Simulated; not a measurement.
## Geometry relaxation, with input and output: Ti₆Al₆C (part 1 of 2)

- system: Ti₆Al₆C (slab, 13 atoms in the cell)
- method: DFT PBE, scalar-relativistic, plane waves, PAW, PAW set soft_1, no spin polarisation

The structure derives from an entry of the Crystallography Open Database. The input holds or restrains some coordinates. Forces given for the steps count only the free coordinates.

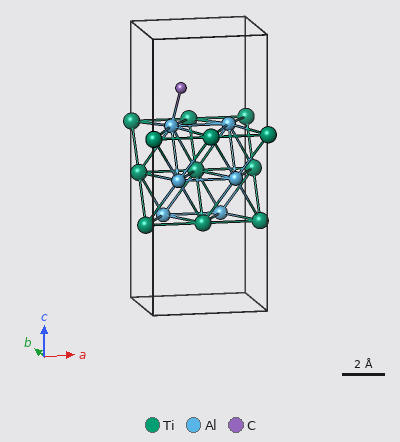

The starting structure (ball-and-stick view of the cell of the calculation, with the vacuum cut short, seen slightly off an axis). An atom can appear more than once, as a periodic image.

Input
```yaml
crystal:
  lattice:
    - [5.6437148484, 0.0, 0.0]
    - [0.0, 4.9580382202, 0.0]
    - [0.0, 0.0, 20.1871503857]
  atoms:
    - { symbol: Ti, position: [0.0, 0.32392942, 0.1981458464] }
    - { symbol: Ti, position: [0.5, 0.32392942, 0.1981458464] }
    - { symbol: Al, position: [0.25, 0.82392942, 0.1981458464] }
    - { symbol: Al, position: [0.75, 0.82392942, 0.1981458464] }
    - { symbol: Ti, position: [0.0, 0.6376472275, 0.3123548612] }
    - { symbol: Ti, position: [0.5, 0.6376472275, 0.3123548612] }
    - { symbol: Al, position: [0.25, 0.1401678759, 0.3113266788] }
    - { symbol: Al, position: [0.75, 0.1401678759, 0.3113266788] }
    - { symbol: Ti, position: [0.0, 0.9594831277, 0.4225709844] }
    - { symbol: Ti, position: [0.5, 0.9594831277, 0.4225709844] }
    - { symbol: Al, position: [0.25, 0.4565330429, 0.4303306915] }
    - { symbol: Al, position: [0.75, 0.4565330429, 0.4303306915] }
    - { symbol: C, position: [0.3333333333, 0.4565330429, 0.521694451] }
basis:
  ecutwfc: 420
kpoints:
  mp_grid: { grid: [5, 6, 1] }
hamiltonian:
  xc: pbe
  pseudopotentials: { kind: paw, paw: { folder: soft_1 } }
scf:
  occupations: { method: gaussian, width: 0.1 }
output:
  forces: true
  eigenvalues: true
  write_density: true
  write_potential: true
  elf: true
  volumetric_format: npy
relax:
  adjacent_minimum: "off"
  f_tol: 0.025
  max_steps: 16
  constraints:
    - { sites: [0, 1, 2, 3, 4, 5, 6, 7, 8, 9, 10, 11] }
    - { sites: [12], fix: xy }
efield:
  axis: 3
  dipole_correction: true
  ramp_width: 0.04
```

Machine: 4 threads of Arm Neoverse V2, 24 GiB of memory available, shared host.

Launch command:
```bash
dft run input.yaml --threads 4 --pin off --max-ram 12288MiB --backend cpu --events-out ev --progress --plain --runs-dir out
```

Output
```
Engine: dft, aarch64-unknown-linux-gnu
Pseudopotentials: kind: paw
Pseudopotential: Ti, paw, valence charge 12, recommended cutoff 420 eV (normal), [file]
Pseudopotential: Al, paw, valence charge 3, recommended cutoff 420 eV (normal), [file]
Pseudopotential: C, paw, valence charge 4, recommended cutoff 420 eV (normal), [file]
Functional definition: PBE
  parameter kappa = 0.804
  parameter beta = 0.06672455060314922
  exchange = pbe_x(kappa = kappa, mu = beta*pi^2/3)
  correlation = pbe_c(beta = beta)
Crystal: 13 atoms, lattice volume = 564.872 Å³
Basis set: ecut = 420 eV, 11073 PW (Γ), exchange–correlation on 80×72×270 points (8 copies of the dense FFT grid, shifted against one another)
Bands: 60, of which v1, the nominal top of the filled ones, is band 47 counted from 1 (46 counted from 0)
Symmetry: 1 space group operations
Space group: P1 (ITA 1), of the structure as read, at distance tolerance 8.3e-5 Å
k-points: 16 of 30 (time reversal used)
Non-local potential: Ti, projectors of the file, l = 0: 3, l = 1: 2, l = 2: 3, l = 3: 1
Non-local potential: Al, projectors of the file, l = 0: 2, l = 1: 2, l = 2: 1
Non-local potential: C, projectors of the file, l = 0: 2, l = 1: 2, l = 2: 1
PAW form: soft (Blöchl's): semilocal exchange-correlation on the pseudo side does not see the compensation charge
PAW one-centre angular grid: Ti, 590 points (default); XC on 64 Gauss nodes
PAW one-centre angular grid: Al, 110 points (default); XC on 64 Gauss nodes
PAW one-centre angular grid: C, 110 points (default); XC on 64 Gauss nodes
Initial density: superposition of atomic densities (neutral atoms: chi_scale 0, normalization atom)
Initial wavefunctions: pseudopotential atomic-orbital guess
Functional: x = pbe(κ = 0.804, μ = 0.2195149727645171), c = pbe(β = 0.06672455060314922)
SCF iter   1: F=—  HF=-18473.590013 eV  |F-HF|=—  |Δ(HF+E_count)|=         —  Δρ=3.98e-2  dr2=4.74e1  ethr=3.10e-3  p=0.000 e·Å  D=3.88e-7 V/Å  ΔV_dip=-0.00 eV  dr2_dipole=2.24e0  V_vac-E_F(+/−)=7.71/7.71 eV  ⟨swp⟩=8.9  Hψ=5037  notcnv=0
efield: sawtooth ramp at fractional position 0.8399 (placed from the atoms, in the widest stretch of the axis that holds none; the zero of the levels goes with the place), width 0.0400; the density the first Hamiltonian is built on has a dipole p = 0.000 e·Å; the dipole correction subtracts the counter field D = 3.88e-7 V/Å, which shifts the + side's vacuum level by -0.00 eV against the − side's; the planar-averaged density in the ramp window peaks in size at 9.9e-7 e/Å³
preconditioner: auto → LDOS  [metal: Δε(μ)=0.038 eV  Ē_g=4.007 eV  σ=0.100 eV  W_gap=0.21  n_scr=84 (ndim 8)  ℏωp=10.6 eV  f_vac=0.510  D(μ)=10.38/eV (n_scr^D=66)  β→1.0]
SCF iter   2: F=—  HF=-18469.556715 eV  |F-HF|=—  |Δ(HF+E_count)|=    4.03e0  Δρ=4.07e-2  dr2=3.21e1  ethr=3.10e-3  p=-0.371 e·Å  D=-1.19e-1 V/Å  ΔV_dip=2.40 eV  dr2_dipole=1.40e0  V_vac-E_F(+/−)=6.15/3.75 eV  ⟨swp⟩=4.1  Hψ=2523  notcnv=0  defer=69
SCF iter   3: F=—  HF=-18468.219498 eV  |F-HF|=—  |Δ(HF+E_count)|=    1.34e0  Δρ=8.02e-3  dr2=1.59e0  ethr=3.10e-3  p=-0.193 e·Å  D=-6.17e-2 V/Å  ΔV_dip=1.24 eV  dr2_dipole=6.79e-2  V_vac-E_F(+/−)=6.38/5.14 eV  ⟨swp⟩=3.6  Hψ=2155  notcnv=0  defer=59
SCF iter   4: F=—  HF=-18468.094124 eV  |F-HF|=—  |Δ(HF+E_count)|=   1.25e-1  Δρ=2.81e-3  dr2=8.65e-2  ethr=1.69e-3  p=-0.253 e·Å  D=-8.10e-2 V/Å  ΔV_dip=1.63 eV  dr2_dipole=4.04e-3  V_vac-E_F(+/−)=6.03/4.40 eV  ⟨swp⟩=2.1  Hψ=1277  notcnv=0  defer=59
SCF iter   5: F=—  HF=-18468.093606 eV  |F-HF|=—  |Δ(HF+E_count)|=   5.18e-4  Δρ=1.70e-3  dr2=3.06e-2  ethr=9.20e-5  p=-0.263 e·Å  D=-8.44e-2 V/Å  ΔV_dip=1.70 eV  dr2_dipole=4.29e-3  V_vac-E_F(+/−)=5.94/4.24 eV  ⟨swp⟩=2.4  Hψ=1598  notcnv=0  defer=60
SCF iter   6: F=—  HF=-18468.095890 eV  |F-HF|=—  |Δ(HF+E_count)|=   2.28e-3  Δρ=5.69e-4  dr2=5.52e-3  ethr=3.26e-5  p=-0.262 e·Å  D=-8.39e-2 V/Å  ΔV_dip=1.69 eV  dr2_dipole=6.74e-4  V_vac-E_F(+/−)=5.90/4.20 eV  ⟨swp⟩=2.3  Hψ=1089  notcnv=0  defer=60
SCF iter   7: F=—  HF=-18468.096462 eV  |F-HF|=—  |Δ(HF+E_count)|=   5.72e-4  Δρ=1.77e-4  dr2=1.29e-4  ethr=5.87e-6  p=-0.260 e·Å  D=-8.32e-2 V/Å  ΔV_dip=1.68 eV  dr2_dipole=4.52e-7  V_vac-E_F(+/−)=5.88/4.20 eV  ⟨swp⟩=2.2  Hψ=1143  notcnv=0  defer=60
SCF iter   8: F=—  HF=-18468.096590 eV  |F-HF|=—  |Δ(HF+E_count)|=   1.29e-4  Δρ=8.98e-5  dr2=8.05e-5  ethr=1.37e-7  p=-0.260 e·Å  D=-8.32e-2 V/Å  ΔV_dip=1.68 eV  dr2_dipole=3.48e-6  V_vac-E_F(+/−)=5.88/4.20 eV  ⟨swp⟩=3.6  Hψ=2026  notcnv=0  defer=60
SCF iter   9: F=-18468.096620 eV  HF=-18468.096615 eV  |F-HF|=5.31e-6  |Δ(HF+E_count)|=   2.44e-5  Δρ=3.25e-5  dr2=4.13e-6  ethr=1.66e-8  p=-0.260 e·Å  D=-8.33e-2 V/Å  ΔV_dip=1.68 eV  dr2_dipole=4.17e-9  V_vac-E_F(+/−)=5.88/4.20 eV  ⟨swp⟩=26.8  Hψ=10218  notcnv=0
SCF 1 converged in 9 iterations: F = -18468.096620 eV  dr2 = 4.13e-6
  greatest PAW one-centre occupation: 0.999 electrons in one spin orbital (limit 2), on the Ti atom at site 1 (counted from 0), in its partial waves of l = 0
relax step   1: F+E_penalty+E_count = -18468.09661999 eV  Δ(F+E_penalty+E_count) = +0.000e0 eV  max|allowed force component| = 1.846e-1 eV/Å  Δτ_max = 0.0000 Å  (9 SCF iters, dr2 threshold 1.56e-5 eV, accepted)
Initial density: handed on by an earlier stage of this run
Initial wavefunctions: those handed on with the density
iter 1 solved again at ethr=5.50e-6 eV; its pass at ethr=3.10e-3 eV (dr2=5.17e-3 eV) is discarded
SCF iter   1: F=—  HF=-18468.097741 eV  |F-HF|=—  |Δ(HF+E_count)|=         —  Δρ=5.06e-4  dr2=5.21e-3  ethr=5.50e-6  p=-0.260 e·Å  D=-8.33e-2 V/Å  ΔV_dip=1.68 eV  dr2_dipole=1.15e-3  V_vac-E_F(+/−)=5.88/4.20 eV  ⟨swp⟩=1.0  Hψ=2336  notcnv=0
efield: sawtooth ramp at fractional position 0.8399 (handed on by an earlier solve), width 0.0400; the density the first Hamiltonian is built on has a dipole p = -0.260 e·Å; the dipole correction subtracts the counter field D = -8.33e-2 V/Å, which shifts the + side's vacuum level by +1.68 eV against the − side's; the planar-averaged density in the ramp window peaks in size at 4.0e-6 e/Å³
preconditioner: auto → LDOS  [metal: Δε(μ)=0.032 eV  Ē_g=3.649 eV  σ=0.100 eV  W_gap=0.18  n_scr=84 (ndim 8)  ℏωp=10.6 eV  f_vac=0.531  D(μ)=14.39/eV (n_scr^D=92)  β→1.0]
SCF iter   2: F=—  HF=-18468.097510 eV  |F-HF|=—  |Δ(HF+E_count)|=   2.31e-4  Δρ=2.62e-4  dr2=1.15e-3  ethr=5.50e-6  p=-0.261 e·Å  D=-8.37e-2 V/Å  ΔV_dip=1.69 eV  dr2_dipole=5.87e-5  V_vac-E_F(+/−)=5.89/4.20 eV  ⟨swp⟩=2.0  Hψ=1117  notcnv=0
SCF iter   3: F=—  HF=-18468.097508 eV  |F-HF|=—  |Δ(HF+E_count)|=   1.40e-6  Δρ=5.64e-5  dr2=4.45e-5  ethr=1.23e-6  p=-0.260 e·Å  D=-8.34e-2 V/Å  ΔV_dip=1.68 eV  dr2_dipole=2.88e-6  V_vac-E_F(+/−)=5.88/4.20 eV  ⟨swp⟩=2.0  Hψ=1211  notcnv=0
SCF iter   4: F=-18468.097509 eV  HF=-18468.097508 eV  |F-HF|=6.71e-7  |Δ(HF+E_count)|=   3.22e-7  Δρ=1.16e-5  dr2=1.06e-6  ethr=2.27e-9  p=-0.260 e·Å  D=-8.34e-2 V/Å  ΔV_dip=1.68 eV  dr2_dipole=1.17e-9  V_vac-E_F(+/−)=5.88/4.20 eV  ⟨swp⟩=18.1  Hψ=9122  notcnv=0
SCF 2 converged in 4 iterations: F = -18468.097509 eV  dr2 = 1.06e-6
relax step   2: F+E_penalty+E_count = -18468.09750863 eV  Δ(F+E_penalty+E_count) = -8.886e-4 eV  max|allowed force component| = 8.578e-2 eV/Å  Δτ_max = 0.0066 Å  (4 SCF iters, dr2 threshold 2.13e-6 eV, accepted)
SCF iter   1: F=—  HF=-18468.097904 eV  |F-HF|=—  |Δ(HF+E_count)|=         —  Δρ=4.32e-4  dr2=3.79e-3  ethr=4.08e-5  p=-0.260 e·Å  D=-8.34e-2 V/Å  ΔV_dip=1.68 eV  dr2_dipole=8.41e-4  V_vac-E_F(+/−)=5.88/4.20 eV  ⟨swp⟩=1.0  Hψ=1232  notcnv=0
efield: sawtooth ramp at fractional position 0.8399 (handed on by an earlier solve), width 0.0400; the density the first Hamiltonian is built on has a dipole p = -0.260 e·Å; the dipole correction subtracts the counter field D = -8.34e-2 V/Å, which shifts the + side's vacuum level by +1.68 eV against the − side's; the planar-averaged density in the ramp window peaks in size at 4.0e-6 e/Å³
preconditioner: auto → LDOS  [metal: Δε(μ)=0.032 eV  Ē_g=3.649 eV  σ=0.100 eV  W_gap=0.18  n_scr=84 (ndim 8)  ℏωp=10.6 eV  f_vac=0.531  D(μ)=14.41/eV (n_scr^D=92)  β→1.0]
SCF iter   2: F=—  HF=-18468.097731 eV  |F-HF|=—  |Δ(HF+E_count)|=   1.73e-4  Δρ=2.08e-4  dr2=7.09e-4  ethr=4.03e-6  p=-0.261 e·Å  D=-8.37e-2 V/Å  ΔV_dip=1.69 eV  dr2_dipole=3.21e-5  V_vac-E_F(+/−)=5.89/4.20 eV  ⟨swp⟩=1.1  Hψ=1113  notcnv=0
SCF iter   3: F=—  HF=-18468.097712 eV  |F-HF|=—  |Δ(HF+E_count)|=   1.87e-5  Δρ=4.59e-5  dr2=2.79e-5  ethr=7.54e-7  p=-0.261 e·Å  D=-8.35e-2 V/Å  ΔV_dip=1.69 eV  dr2_dipole=1.64e-6  V_vac-E_F(+/−)=5.89/4.20 eV  ⟨swp⟩=2.0  Hψ=1234  notcnv=0
SCF iter   4: F=—  HF=-18468.097748 eV  |F-HF|=—  |Δ(HF+E_count)|=   3.56e-5  Δρ=9.45e-6  dr2=1.03e-6  ethr=2.96e-8  p=-0.261 e·Å  D=-8.35e-2 V/Å  ΔV_dip=1.68 eV  dr2_dipole=1.79e-9  V_vac-E_F(+/−)=5.88/4.20 eV  ⟨swp⟩=2.1  Hψ=1285  notcnv=0
SCF iter   5: F=-18468.097748 eV  HF=-18468.097748 eV  |F-HF|=8.75e-8  |Δ(HF+E_count)|=   5.25e-7  Δρ=3.40e-6  dr2=9.36e-8  ethr=1.06e-10  p=-0.260 e·Å  D=-8.34e-2 V/Å  ΔV_dip=1.68 eV  dr2_dipole=5.64e-11  V_vac-E_F(+/−)=5.88/4.20 eV  ⟨swp⟩=18.4  Hψ=8102  notcnv=0
SCF 3 converged in 5 iterations: F = -18468.097748 eV  dr2 = 9.36e-8
relax step   3: F+E_penalty+E_count = -18468.09774833 eV  Δ(F+E_penalty+E_count) = -2.397e-4 eV  max|allowed force component| = 7.796e-4 eV/Å  Δτ_max = 0.0056 Å  (5 SCF iters, accepted)
```

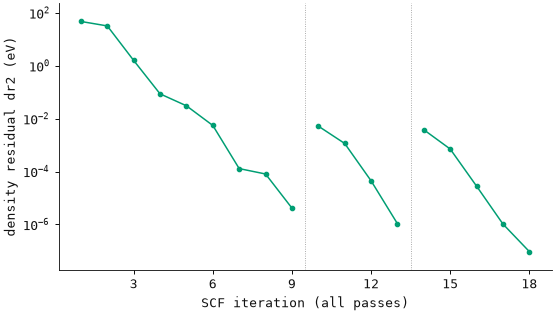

Convergence of the self-consistent field: density residual dr2 against the SCF iteration. The dotted lines part the SCF passes of the relaxation: geometry steps, rejected trials and re-solves on a re-selected basis. The passes take 9, 4 and 5 iterations.

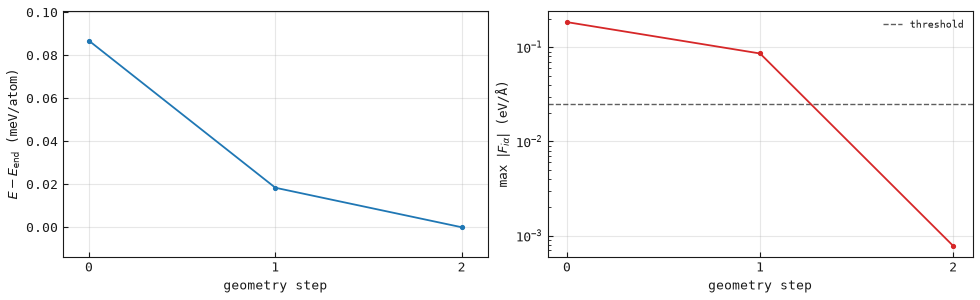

Progress of the restrained relaxation, step by step (the first geometry is step 0 here and step 1 in the log). C13 moves most: 0.012 Å. Ti and Al stay in place. The lattice vectors keep their values. Distances before and after: Al11–C13 1.903 → 1.892 Å. After 2 geometry steps the energy has fallen by 0.1 meV per atom. Largest force component: 0.18 eV/Å at the start, 0.00078 eV/Å at the end. (Atoms are counted from 1 in the order of the input.)

```
WARN: The output density's exchange-correlation potential varies sharply where the density is thin. Do not read a vacuum level from v_tot or v_xc, or from such a field of the output density. On a cell that repeats whose density bears no net charge and no dipole along the vacuum's axis use v_es (v_loc + v_h of the components); under efield.dipole_correction with no amplitude use v_es + v_field, which holds any external_charges[].barrier, or the levels of the report's work_function block, which leave it out; under a non-zero efield.amplitude the vacuum is tilted and has no level; on a cell that repeats and bears such a dipole with no correction it is tilted too, and efield.dipole_correction with no amplitude gives each side of its ramp a level where efield: is served; in a cell that repeats whose density bears a net charge (total_charge, or a fill off its count) it is curved and has none; of a slab under crystal.periodic whose density bears no net charge use v_es, which has a level on each side, short of where the two are joined; of another it falls or rises all the way out and has none; of a slab beside external_charges read slab_vacuum_level instead, which it has where they leave it neutral. The grid or the basis barely resolves most such structure, and the values can differ between equally converged runs; as a rule a tighter scf.convergence.dr2_threshold does not remove it. Where the density itself ripples (under the LDA too) a higher basis.ecutwfc lessens it. The files hold the spikes' plane waves up to the density's cutoff. Files: v_tot_of_output_density and the like, and their columns of v_z.tsv (output.write_potential); v_xc_of_output_density and the like, and their columns of v_comp_z.tsv (output.write_potential_components). Measured: with its Gaussian average of σ = 0.25 Å subtracted twice, the exchange-correlation potential is over 0.1 eV at 33 of the grid points where the equally averaged density (valence and model cores) is under 1e-3 e/Å³, and 0.170 eV at the most among them, at an averaged density of 9.6e-4 e/Å³. The input density's (outcome.potential() and, of a run that writes arrays, v_tot and v_xc) is over 0.1 eV, so measured, at 315 points of its own thin density, 0.170 eV at the most. See output.write_potential in the manual, Limitations
SCF converged after 5 iterations
Free energy (F): -18468.097748 eV
Harris-Foulkes:  -18468.097748 eV  (|F-HF|=8.75e-8)
Internal energy: -18468.025743 eV  (E = F + TS)
E sigma→0 (E₀):  -18468.061746 eV
Entropy (-TS):   -0.072005 eV (-5.539 meV/atom)
Fermi energy:    0.736703 eV
Dipole field:    D = -0.083413 V/Å  (p = -0.260389 e·Å, saw-weighted, corrected)
Work function:   Φ+ = 5.8834 eV   Φ− = 4.1995 eV
Levels:          The Fermi level and band energies are counted from a zero that moves with the ramp; work functions are not
```

Time and hardware: the PBE relaxation behind this (13 atoms in its input) needed 41 s on 4 threads of Arm Neoverse V2. The machine was shared, and the program was a development build.
